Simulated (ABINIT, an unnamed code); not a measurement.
# MgH2O2 (C2): G0W0 with ABINIT, start to end, part 3 of 3

How does a plane-wave GW calculation on MgH2O2 (C2) run from the first input to the gap?

ABINIT 10.8.3; LDA and many-body steps on it, plane waves. Known limits of the many-body steps: not at the basis limit; coarse k mesh.

So far. Step 4 (Empty states on the mesh, 4×4×2 mesh, 147 bands): On this mesh the gap is 3.968 eV. Step 5 (Screening, 4×4×2 mesh, 139 bands, screening to 217.7 eV): Local fields lower ε∞ by 8 %. On a Γ-centred mesh this coarse the value itself is usually too large, while a short band sum pulls it down.

**6. Self-energy, 4×4×2 mesh, 139 bands, screening to 217.7 eV**

The self-energy is evaluated for the states that the input lists, and the levels follow from it, in one-shot runs by the linearised quasiparticle equation.

This step: G0W0 on LDA, plane waves, norm-conserving pseudopotentials.

run.abi reads:

```
acell 3*1.0 Angstrom
rprim 
  2.757685000000 -1.585117000000 0.000000000000
  2.757685000000 1.585117000000 0.000000000000
  -0.421957000000 0.000000000000 4.872083000000
ntypat 3
znucl 12 1 8
natom 5
typat 1 2 2 3 3
xred 
  0.969525000000 0.030475000000 -0.000000000000
  0.192992000000 0.412424000000 0.592471000000
  0.587576000000 0.807008000000 0.407529000000
  0.283862000000 0.341340000000 0.784642000000
  0.658660000000 0.716138000000 0.215358000000
pp_dirpath "pseudos"
pseudos "Mg.upf, H.upf, O.upf"
ecut 38
ngkpt 4 4 2
nshiftk 1
shiftk 0 0 0
kptopt 1
chksymbreak 0
istwfk *1
occopt 1
irdwfk 1
optdriver 4
nband 139
gwcalctyp 0
ecutsigx 38
symsigma 1
nkptgw 1
kptgw 
  0.0000000000 0.0000000000 0.0000000000
bdgw 
  11 14
ecuteps 8
irdscr 1
ppmodel 1
indata_prefix "in"
outdata_prefix "out"
tmpdata_prefix "tmp"
```

Started as:

```sh
$ OMP_NUM_THREADS=1 mpirun -n 4 abinit run.abi > log
```

Numbers of over 12 decimals in the logs are rounded to 6 here.

Output:

```text
.Version 10.8.3 of ABINIT. v10.8.2 released Aug 2026.

 Symmetries : space group C2 (#  5); Bravais mC (1-face-center monocl.)
[... echo of the input left out ...]
== DATASET  1 ==================================================================
-   mpi_nproc: 4, omp_nthreads: 1 (-1 if OMP is not activated)

--- !DatasetInfo
iteration_state: {dtset: 1, }
dimensions: {natom: 5, nkpt: 14, mband: 139, nsppol: 1, nspinor: 1, nspden: 1, mpw: 3246, }
cutoff_energies: {ecut:  38.0, pawecutdg:  -1.0, }
electrons: {nelect:   2.40000000E+01, charge:   0.00000000E+00, occopt:   1.00000000E+00, tsmear:   1.00000000E-02, }

 SIGMA: Calculation of the GW corrections

 Based on a program developped by R.W. Godby, V. Olevano, G. Onida, and L. Reining.
 Incorporated in ABINIT by V. Olevano, G.-M. Rignanese, and M. Torrent.
.Using double precision arithmetic ; gwpc =  8

[... cell and pseudopotentials left out ...]
--------------------------------------------------------------------------------

 ==== K-mesh for the wavefunctions ====
 Number of points in the irreducible wedge :    14
[... list of points left out ...]
 Together with  2 symmetry operations and time-reversal symmetry
 yields    32 points in the full Brillouin Zone.

 ==== Q-mesh for screening function ====
 Number of points in the irreducible wedge :    14
[... list of points left out ...]
 Together with  2 symmetry operations and time-reversal symmetry
 yields    32 points in the full Brillouin Zone.

 vcoul_init : cutoff-mode = AUXILIARY_FUNCTION
 q-points for optical limit:   1
     1)      0.000010    0.000020    0.000030
 setmesh: FFT mesh size selected  =    36x   36x   54
          total number of points  =        69984

 Number of electrons calculated from density =   24.0000; Expected =   24.0000
 average of density, n =  0.083496
 r_s =    1.4193
 omega_plasma =   27.8732 [eV]

 === KS Band Gaps ===
  >>>> For spin  1
   Minimum direct gap =   3.9678 [eV], located at k-point      :   0.0000  0.0000  0.0000
   Fundamental gap    =   3.9678 [eV], Top of valence bands at :   0.0000  0.0000  0.0000
                                       Bottom of conduction at :   0.0000  0.0000  0.0000
 SIGMA fundamental parameters:
 PLASMON POLE MODEL  1
 number of plane-waves for SigmaX                 3215
 number of plane-waves for SigmaC and W            303
 number of plane-waves for wavefunctions          3215
 number of bands                                   139
 number of independent spin polarizations            1
 number of spinorial components                      1
 number of k-points in IBZ                          14
 number of q-points in IBZ                          14
 number of symmetry operations                       2
 number of k-points in BZ                           32
 number of q-points in BZ                           32
 number of frequencies for dSigma/dE                 9
 frequency step for dSigma/dE [eV]                0.25
 number of omega for Sigma on real axis              0
 max omega for Sigma on real axis  [eV]           0.00
 zcut for avoiding poles [eV]                     0.10

 EPSILON^-1 parameters (SCR file):
 dimension of the eps^-1 matrix on file            303
 dimension of the eps^-1 matrix used               303
 number of plane-waves for wavefunctions          3215
 number of bands                                   139
 number of q-points in IBZ                          14
 number of frequencies                               2
 number of real frequencies                          1
 number of imag frequencies                          1

 matrix elements of self-energy operator (all in [eV])

 Perturbative Calculation

--- !SelfEnergy_ee
iteration_state: {dtset: 1, }
kpoint     : [   0.000,    0.000,    0.000, ]
spin       : 1
KS_gap     :    3.968
QP_gap     :    7.037
Delta_QP_KS:    3.069
data: !SigmaeeData |
     Band     E0 <VxcDFT>   SigX SigC(E0)      Z dSigC/dE  Sig(E)    E-E0       E
       11   0.244 -19.618 -25.623   3.984   0.801  -0.248 -21.238  -1.620  -1.376
       12   0.279 -19.664 -25.588   3.941   0.801  -0.248 -21.253  -1.589  -1.310
       13   4.247 -11.595  -6.750  -3.124   0.860  -0.163 -10.115   1.480   5.727
       14   8.714  -9.711  -4.378  -3.513   0.871  -0.148  -8.126   1.585  10.299

== END DATASET(S) ==============================================================
================================================================================

 -outvars: echo values of variables after computation  --------
           etotal      0.0000000000E+00
            nband         139
             nkpt          14
          spgroup           5
 [... the other variables as echoed above ...]

 Calculation completed.
```

Numbers from this step:

- G0W0 gap on the points computed: 7.037 eV
- starting gap on the mesh: 3.968 eV
- k of the valence top: 0, 0, 0
- k of the conduction bottom: 0, 0, 0
- Z at the valence top: 0.801
- Z at the conduction bottom: 0.86
- least direct G0W0 gap on the computed points: 7.037 eV

The gap on the mesh goes from 3.97 eV to 7.04 eV, a correction of +3.07 eV.

Limits: finite bands, cutoff and mesh; coarse k mesh. v1 is the top filled band, c1 the lowest empty one. Levels before and after the correction, in eV, zero at the valence-band top of each column:

```csv
,conduction bottom,valence top
Kohn-Sham,3.97,0.00
G0W0,7.04,0.00
```

```
           level  energy (eV)
Kohn-Sham   Γ v2       -0.035
Kohn-Sham   Γ v1        0.000
Kohn-Sham   Γ c1        3.968
Kohn-Sham   Γ c2        8.435
     G0W0   Γ v2       -0.066
     G0W0   Γ v1        0.000
     G0W0   Γ c1        7.037
     G0W0   Γ c2       11.609
```

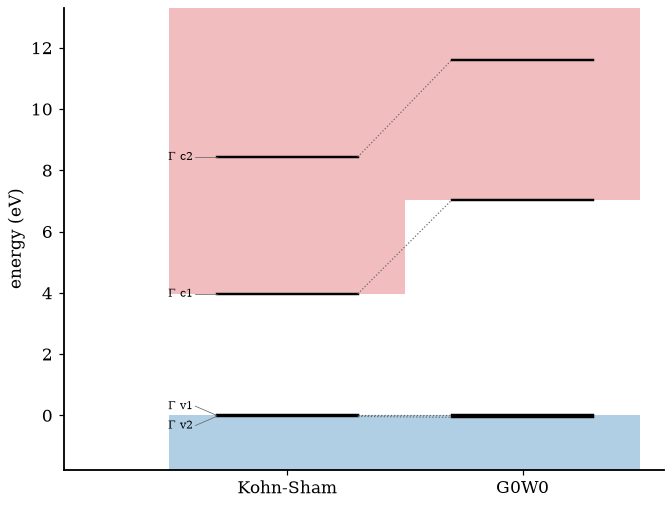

Levels before and after the correction. Shaded: valence and conduction bands.

**8. What came out**

```json
{
  "LDA gap": "3.97 eV, direct",
  "G0W0 gap on the mesh": "7.04 eV",
  "GW settings": "4×4×2 mesh, 139 bands, screening to 217.7 eV, Godby-Needs plasmon pole",
  "known limits": "not at the basis limit; coarse k mesh"
}
```

G0W0 moves the gap on the mesh from 3.97 eV to 7.04 eV (+3.07 eV), with Z of 0.80 and 0.86 at the edges. Local fields lower the RPA ε∞ on this mesh from 2.83 to 2.60; a Γ-centred mesh this coarse tends to raise both, most where the direct gap is narrow, while a short band sum lowers them. Only 1 of the mesh's irreducible points was corrected, so a valley elsewhere could overtake. Bands and cutoff are finite, so the gap is not at the basis limit. The miss can reach some tenths of an eV and take either sign; the mesh is an error of its own. In the G0W0 run levels were corrected at 1 k point alone, so a gap called «on the mesh» is the least over those, and an edge elsewhere would be missed. The 4×4×2 mesh is coarse for this cell, which bears on the long-range parts of exchange and screening.

[Paths, hosts, dates, memory and timing lines, banners, echoed tables and standing remarks are left out of the program output.]

[Logs are printed without paths, hosts, clocks, repeated set-up lines and the standing remarks that a program may print on its own settings, such as how far it seeks lower states.]

[Runs of the session that timed out or met a known fault of the program may be left out.]

[Hosts, paths, dates, database ids (printed as entryN), source tags and the programs' standing remarks are cut or masked in the printed files.]

[G0W0 gaps are taken among the corrected bands and points alone; a level outside them can change the order at an edge.]

[Where the unnamed code stands beside ABINIT at settings called matched, ABINIT's density can come from a denser mesh and the files from another edition; pairs whose starting gaps differed by over 0.03 eV were left out, so agreement reads better than it is.]
